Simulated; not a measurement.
# Neighbours in ZnCo₃C, shell by shell

ZnCo₃C, cubic, space group Pm3̄m (No. 221), with a = 3.684 Å. The picture shows the structure after relaxing cell and atoms with PBEsol.

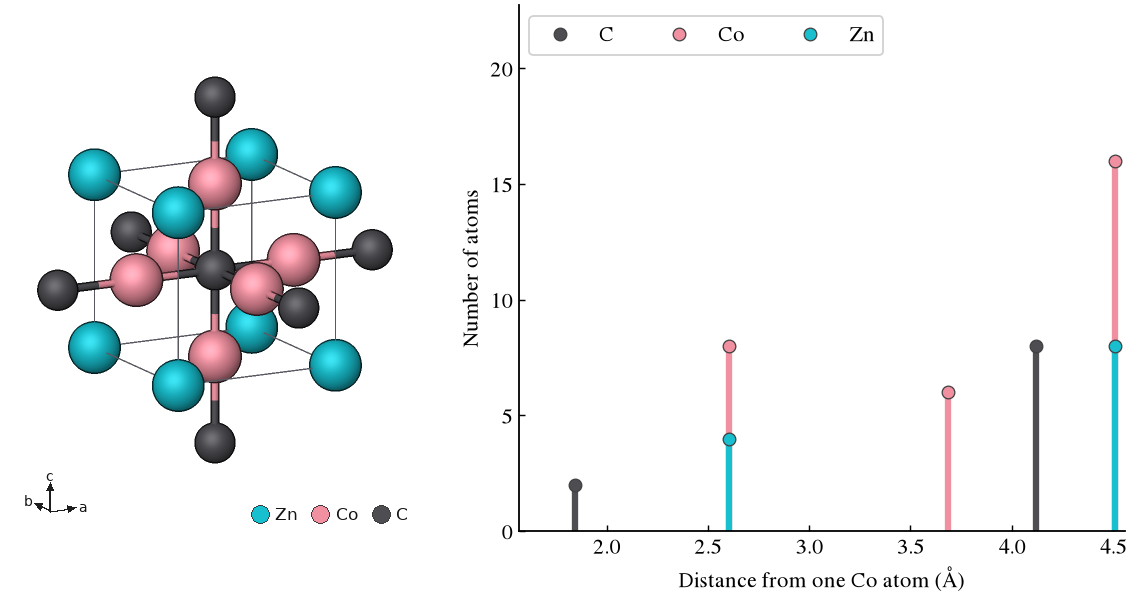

Counting outward from one Co, the atoms come in shells: 2 C at 1.84 Å, 8 Co at 2.60 Å, 4 Zn at 2.60 Å and 6 Co at 3.68 Å. A pair distribution function has its peaks at these distances, each broadened by the atoms' motion. The nearest other Co atoms lie 2.60 Å away, 1.41 times as far as the first shell.

| distance (Å) | element | atoms |
| --- | --- | --- |
| 1.842 | C | 2 |
| 2.605 | Co | 8 |
| 2.605 | Zn | 4 |
| 3.684 | Co | 6 |
| 4.119 | C | 8 |
| 4.512 | Co | 16 |
| 4.512 | Zn | 8 |

The structure is taken as given: this run doesn't tell whether it is the form that the compound takes at room conditions.

Measured cost: 24 s on 4 threads of Arm Neoverse V1, shared host (cell relaxation, PBEsol, spin-polarised, ZnCo3C, 5 atoms, k-mesh 12×12×12, cutoff 420 eV).
